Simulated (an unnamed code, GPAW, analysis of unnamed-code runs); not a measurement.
**Al2ZnS4: the host for defect calculations**

Aim: the runs on the perfect crystal Al2ZnS4 that a defect calculation needs first.

Main program and level: unnamed code; plane-wave PAW DFT, PBEsol; single point of the defect-free supercell, in the first sound run; inputs show where later runs differ.

### 1. The starting structure

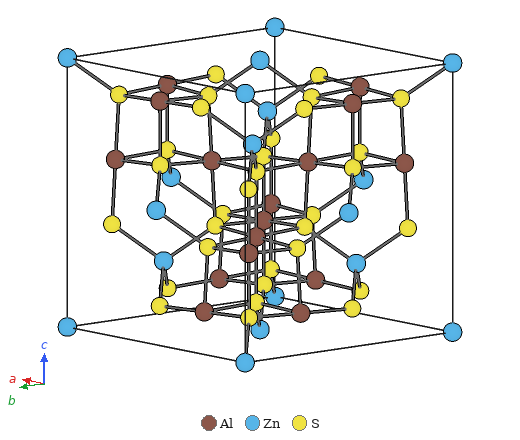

The starting structure, seen from a free direction (aluminium brown, zinc blue, sulfur yellow). Bonds to atoms that aren't drawn are left out. Some periodic images of atoms are drawn too.

The cell holds 56 atoms: 16 Al, 8 Zn and 32 S. Cell: a = 9.974 Å, b = 9.974 Å, c = 9.974 Å, α = 90.0°, β = 90.0°, γ = 90.0°.

### 2. Defect free supercell on its symmetric sites

This cell, the one that will hold the defects, is built from the relaxed host. It is run at the k-points of the defect runs; forces that show here come from the change of settings, chiefly the coarser sampling.

pristine.point/input.yaml

```yaml
crystal:
  lattice:
    - [9.974044805, 0.0, 0.0]
    - [0.0, 9.974044805, 0.0]
    - [0.0, 0.0, 9.974044805]
  atoms:
    - { symbol: Al, position: [0.375, 0.375, 0.625] }
    - { symbol: Al, position: [0.375, 0.875, 0.125] }
    - { symbol: Al, position: [0.875, 0.375, 0.125] }
    - { symbol: Al, position: [0.875, 0.875, 0.625] }
    - { symbol: Al, position: [0.375, 0.125, 0.875] }
    - { symbol: Al, position: [0.375, 0.625, 0.375] }
    - { symbol: Al, position: [0.875, 0.125, 0.375] }
    - { symbol: Al, position: [0.875, 0.625, 0.875] }
    - { symbol: Al, position: [0.125, 0.125, 0.625] }
    - { symbol: Al, position: [0.125, 0.625, 0.125] }
    - { symbol: Al, position: [0.625, 0.125, 0.125] }
    - { symbol: Al, position: [0.625, 0.625, 0.625] }
    - { symbol: Al, position: [0.125, 0.375, 0.875] }
    - { symbol: Al, position: [0.125, 0.875, 0.375] }
    - { symbol: Al, position: [0.625, 0.375, 0.375] }
    - { symbol: Al, position: [0.625, 0.875, 0.875] }
    - { symbol: Zn, position: [0.25, 0.25, 0.25] }
    - { symbol: Zn, position: [0.25, 0.75, 0.75] }
    - { symbol: Zn, position: [0.75, 0.25, 0.75] }
    - { symbol: Zn, position: [0.75, 0.75, 0.25] }
    - { symbol: Zn, position: [0.0, 0.0, 0.0] }
    - { symbol: Zn, position: [0.0, 0.5, 0.5] }
    - { symbol: Zn, position: [0.5, 0.0, 0.5] }
    - { symbol: Zn, position: [0.5, 0.5, 0.0] }
    - { symbol: S, position: [0.3840668707, 0.1159331293, 0.1159331293] }
    - { symbol: S, position: [0.3840668707, 0.6159331293, 0.6159331293] }
    - { symbol: S, position: [0.8840668707, 0.1159331293, 0.6159331293] }
    - { symbol: S, position: [0.8840668707, 0.6159331293, 0.1159331293] }
    - { symbol: S, position: [0.3659331293, 0.3659331293, 0.8659331293] }
    - { symbol: S, position: [0.3659331293, 0.8659331293, 0.3659331293] }
    - { symbol: S, position: [0.8659331293, 0.3659331293, 0.3659331293] }
    - { symbol: S, position: [0.8659331293, 0.8659331293, 0.8659331293] }
    - { symbol: S, position: [0.3840668707, 0.3840668707, 0.3840668707] }
    - { symbol: S, position: [0.3840668707, 0.8840668707, 0.8840668707] }
    - { symbol: S, position: [0.8840668707, 0.3840668707, 0.8840668707] }
    - { symbol: S, position: [0.8840668707, 0.8840668707, 0.3840668707] }
    - { symbol: S, position: [0.3659331293, 0.1340668707, 0.6340668707] }
    - { symbol: S, position: [0.3659331293, 0.6340668707, 0.1340668707] }
    - { symbol: S, position: [0.8659331293, 0.1340668707, 0.1340668707] }
    - { symbol: S, position: [0.8659331293, 0.6340668707, 0.6340668707] }
    - { symbol: S, position: [0.1340668707, 0.3659331293, 0.6340668707] }
    - { symbol: S, position: [0.1340668707, 0.8659331293, 0.1340668707] }
    - { symbol: S, position: [0.6340668707, 0.3659331293, 0.1340668707] }
    - { symbol: S, position: [0.6340668707, 0.8659331293, 0.6340668707] }
    - { symbol: S, position: [0.1340668707, 0.1340668707, 0.8659331293] }
    - { symbol: S, position: [0.1340668707, 0.6340668707, 0.3659331293] }
    - { symbol: S, position: [0.6340668707, 0.1340668707, 0.3659331293] }
    - { symbol: S, position: [0.6340668707, 0.6340668707, 0.8659331293] }
    - { symbol: S, position: [0.1159331293, 0.3840668707, 0.1159331293] }
    - { symbol: S, position: [0.1159331293, 0.8840668707, 0.6159331293] }
    - { symbol: S, position: [0.6159331293, 0.3840668707, 0.6159331293] }
    - { symbol: S, position: [0.6159331293, 0.8840668707, 0.1159331293] }
    - { symbol: S, position: [0.1159331293, 0.1159331293, 0.3840668707] }
    - { symbol: S, position: [0.1159331293, 0.6159331293, 0.8840668707] }
    - { symbol: S, position: [0.6159331293, 0.1159331293, 0.8840668707] }
    - { symbol: S, position: [0.6159331293, 0.6159331293, 0.3840668707] }
basis:
  ecutwfc: 420
  xc_grid: 2
hamiltonian:
  xc: pbesol
kpoints:
  mp_grid: { grid: [1, 1, 1], shift: [0.25, 0.25, 0.25] }
scf:
  occupations: { method: fermi_dirac, width: 0.01 }
  max_iter: 80
output:
  forces: true
```

The run is started by

```console
$ dft run input.yaml --threads 8 --pin off --max-ram 14131MiB --backend cpu --events-out ev --progress --plain --runs-dir out
```

Numbers of over 12 decimals in the logs are rounded to 6 here.

The program printed:

```text
Engine: dft, aarch64-unknown-linux-gnu
Pseudopotentials: kind: paw
Pseudopotential: Al, paw, valence charge 3, recommended cutoff 420 eV (normal), Al.paw
Pseudopotential: Zn, paw, valence charge 12, recommended cutoff 420 eV (normal), Zn.paw
Pseudopotential: S, paw, valence charge 6, recommended cutoff 420 eV (normal), S.paw
Functional definition: PBEsol
  exchange = pbesol_x
  correlation = pbesol_c
Crystal: 56 atoms, lattice volume = 992.234 Å³
Basis set: ecut = 420 eV, 19381 PW (Γ), exchange–correlation on 144×144×144 points (8 copies of the dense FFT grid, shifted against one another)
Bands: 224, of which v1, the nominal top of the filled ones, is band 168 counted from 1 (167 counted from 0)
Symmetry: 48 space group operations
k-points: 1
Non-local potential: Al, projectors of the file, l = 0: 2, l = 1: 2, l = 2: 1
Non-local potential: Zn, projectors of the file, l = 0: 2, l = 1: 2, l = 2: 3, l = 3: 1
Non-local potential: S, projectors of the file, l = 0: 2, l = 1: 2, l = 2: 2
PAW form: soft (Blöchl's): semilocal exchange-correlation on the pseudo side does not see the compensation charge
PAW frozen core: Al, regenerated for the run's functional, and the local potential with it (the file was generated under x = pbe(κ = 0.804, μ = 0.219515), c = pbe(β = 0.066725))
PAW frozen core: Zn, regenerated for the run's functional, and the local potential with it (the file was generated under x = pbe(κ = 0.804, μ = 0.219515), c = pbe(β = 0.066725))
PAW frozen core: S, regenerated for the run's functional, and the local potential with it (the file was generated under x = pbe(κ = 0.804, μ = 0.219515), c = pbe(β = 0.066725))
PAW one-centre angular grid: Al, 110 points (default); XC on 64 Gauss nodes
PAW one-centre angular grid: Zn, 590 points (default); XC on 64 Gauss nodes
PAW one-centre angular grid: S, 110 points (default); XC on 64 Gauss nodes
Initial density: superposition of atomic densities (neutral atoms: chi_scale 0, normalization atom), corrected by the library's trained network
Initial wavefunctions: pseudopotential atomic-orbital guess
Functional: x = pbesol(κ = 0.804, μ = 0.123457), c = pbesol(β = 0.046)
SCF iter   1: F=—  HF=-63016.583731 eV  |F-HF|=—  |Δ(HF+E_count)|=         —  Δρ=5.08e-3  dr2=3.04e-1  ethr=1.77e-3  ⟨swp⟩=7.0  Hψ=1054  notcnv=0  defer=27
preconditioner: auto → Resta (q_TF=auto, 2.278 Å⁻¹)  ε∞=5.2  [insulator: Δε(μ)=2.716 eV  Ē_g=10.560 eV  σ=0.010 eV  W_gap=1.00  n_scr=202 (ndim 8)  ℏωp=21.6 eV  f_vac=0.000  D(μ)=0.00/eV (n_scr^D=0)  ε∞_Penn≈5.2]
SCF iter   2: F=—  HF=-63016.502996 eV  |F-HF|=—  |Δ(HF+E_count)|=   8.07e-2  Δρ=2.12e-3  dr2=6.22e-2  ethr=9.05e-5  ⟨swp⟩=3.0  Hψ=430  notcnv=0  defer=51
SCF iter   3: F=—  HF=-63016.495932 eV  |F-HF|=—  |Δ(HF+E_count)|=   7.06e-3  Δρ=1.40e-3  dr2=1.23e-2  ethr=1.85e-5  ⟨swp⟩=3.0  Hψ=350  notcnv=0  defer=21
automatic band count: iteration 3 solves 194 bands in place of 224: the levels show a gap, and the empty bands left out lie too high to hold charge; the band table lists the bands solved (type scf.n_extra_bands for more)
SCF iter   4: F=—  HF=-63016.490637 eV  |F-HF|=—  |Δ(HF+E_count)|=   5.29e-3  Δρ=3.67e-4  dr2=1.35e-3  ethr=3.67e-6  ⟨swp⟩=2.0  Hψ=314  notcnv=0  defer=21
SCF iter   5: F=—  HF=-63016.490915 eV  |F-HF|=—  |Δ(HF+E_count)|=   2.78e-4  Δρ=7.40e-5  dr2=6.13e-5  ethr=4.01e-7  ⟨swp⟩=3.0  Hψ=415  notcnv=0  defer=21
SCF iter   6: F=—  HF=-63016.492315 eV  |F-HF|=—  |Δ(HF+E_count)|=   1.40e-3  Δρ=2.47e-5  dr2=9.71e-6  ethr=1.82e-8  ⟨swp⟩=2.0  Hψ=333  notcnv=0  defer=21
SCF iter   7: F=-63016.492320 eV  HF=-63016.492319 eV  |F-HF|=4.47e-7  |Δ(HF+E_count)|=   4.61e-6  Δρ=5.54e-6  dr2=3.75e-7  ethr=2.95e-10  ⟨swp⟩=3.0  Hψ=692  notcnv=0
SCF 1 converged in 7 iterations: F = -63016.492320 eV  dr2 = 3.75e-7
  greatest PAW one-centre occupation: 0.983 electrons in one spin orbital (limit 2), on the Zn atom at site 23 (counted from 0), in its partial waves of l = 2
SCF converged after 7 iterations
Free energy (F): -63016.492320 eV
Harris-Foulkes:  -63016.492319 eV  (|F-HF|=4.47e-7)
Internal energy: -63016.492320 eV  (E = F + TS)
E sigma→0 (E₀):  -63016.492320 eV
Fermi energy:    7.513258 eV
--- Per-component energies (eV) ---
  E_band       = 305.462431
  E_kinetic    = 4908.583949
  E_local      = -20243.101879  (includes V_loc(G=0)·N_el)
  E_nonlocal   = 5982.816790
  E_hartree    = 8383.553764
  E_xc         = -4824.864624
  E_vxc        = -3727.845950  (∫ρ·V_xc dr)
  E_paw        = -40293.637885  (= ΣΔE_a)
  E_vpaw       = -3382.109405  (= ΣTr[D̂ρ^β])
  E_aug_tail   = -0.002878  (compensation charges beyond the density's cutoff)
  E_ewald      = -16938.506998
  E_core_change = 8.667441  (= ΣΔE_core)
  E_smearing   = -0.000000  (= −TS)
  E_closure    = -0.000000  (closes the sum)
  Σ components = -63016.492320   (vs F -63016.492320, Δ=0.00e0)
--- Forces (eV/Å), atoms counted from 1 ---
  atom   1  Al     0.00000000    -0.00000000     0.00000000
  atom   2  Al     0.00000000     0.00000000     0.00000000
  atom   3  Al     0.00000000     0.00000000     0.00000000
  atom   4  Al     0.00000000    -0.00000000     0.00000000
  atom   5  Al     0.00000000    -0.00000000     0.00000000
  atom   6  Al    -0.00000000    -0.00000000     0.00000000
  atom   7  Al     0.00000000    -0.00000000    -0.00000000
  atom   8  Al     0.00000000    -0.00000000    -0.00000000
  atom   9  Al    -0.00000000    -0.00000000    -0.00000000
  atom  10  Al    -0.00000000     0.00000000    -0.00000000
  atom  11  Al    -0.00000000    -0.00000000    -0.00000000
  atom  12  Al    -0.00000000    -0.00000000    -0.00000000
  atom  13  Al     0.00000000     0.00000000     0.00000000
  atom  14  Al     0.00000000     0.00000000     0.00000000
  atom  15  Al     0.00000000     0.00000000     0.00000000
  atom  16  Al     0.00000000     0.00000000     0.00000000
  atom  17  Zn     0.02717291     0.02717291     0.02717291
  atom  18  Zn     0.02717291     0.02717291     0.02717291
  atom  19  Zn     0.02717291     0.02717291     0.02717291
  atom  20  Zn     0.02717291     0.02717291     0.02717291
  atom  21  Zn    -0.02717291    -0.02717291    -0.02717291
  atom  22  Zn    -0.02717291    -0.02717291    -0.02717291
  atom  23  Zn    -0.02717291    -0.02717291    -0.02717291
  atom  24  Zn    -0.02717291    -0.02717291    -0.02717291
  atom  25  S     -0.02419799    -0.00983962    -0.00983962
  atom  26  S     -0.02419799    -0.00983962    -0.00983962
  atom  27  S     -0.02419799    -0.00983962    -0.00983962
  atom  28  S     -0.02419799    -0.00983962    -0.00983962
  atom  29  S     -0.00982187    -0.00982187    -0.00982187
  atom  30  S     -0.00982187    -0.00982187    -0.00982187
  atom  31  S     -0.00982187    -0.00982187    -0.00982187
  atom  32  S     -0.00982187    -0.00982187    -0.00982187
  atom  33  S      0.00982187     0.00982187     0.00982187
  atom  34  S      0.00982187     0.00982187     0.00982187
  atom  35  S      0.00982187     0.00982187     0.00982187
  atom  36  S      0.00982187     0.00982187     0.00982187
  atom  37  S      0.02419799     0.00983962     0.00983962
  atom  38  S      0.02419799     0.00983962     0.00983962
  atom  39  S      0.02419799     0.00983962     0.00983962
  atom  40  S      0.02419799     0.00983962     0.00983962
  atom  41  S      0.00983962     0.02419799     0.00983962
  atom  42  S      0.00983962     0.02419799     0.00983962
  atom  43  S      0.00983962     0.02419799     0.00983962
  atom  44  S      0.00983962     0.02419799     0.00983962
  atom  45  S      0.00983962     0.00983962     0.02419799
  atom  46  S      0.00983962     0.00983962     0.02419799
  atom  47  S      0.00983962     0.00983962     0.02419799
  atom  48  S      0.00983962     0.00983962     0.02419799
  atom  49  S     -0.00983962    -0.02419799    -0.00983962
  atom  50  S     -0.00983962    -0.02419799    -0.00983962
  atom  51  S     -0.00983962    -0.02419799    -0.00983962
  atom  52  S     -0.00983962    -0.02419799    -0.00983962
  atom  53  S     -0.00983962    -0.00983962    -0.02419799
  atom  54  S     -0.00983962    -0.00983962    -0.02419799
  atom  55  S     -0.00983962    -0.00983962    -0.02419799
  atom  56  S     -0.00983962    -0.00983962    -0.02419799
  max |Σ_I F_I| component: 9.37e-17 eV/Å
```

Run time: 5.5 s. Hardware: 8 threads of Arm Neoverse N1, shared host; peak memory 1.6 GiB; 36 s of CPU time.

Reading the cycles: dr2 is the Hartree energy of the density residual (eV), the measure of convergence; HF is the Harris–Foulkes estimate of the energy, which meets the free energy F at convergence.

(Part 1 of 2 ends here.)

[Logs are printed without paths, hosts, clocks, repeated set-up lines and the standing remarks that a program may print on its own settings, such as how far it seeks lower states.]

[Hosts, paths, dates, database ids (printed as entryN), source tags and the programs' standing remarks are cut or masked in the printed files.]

[Runs of the host that timed out are not shown.]

[For some hosts the program warned that the k-mesh of the response run may be too coarse for force constants and the static dielectric constant; such warnings are not always shown.]
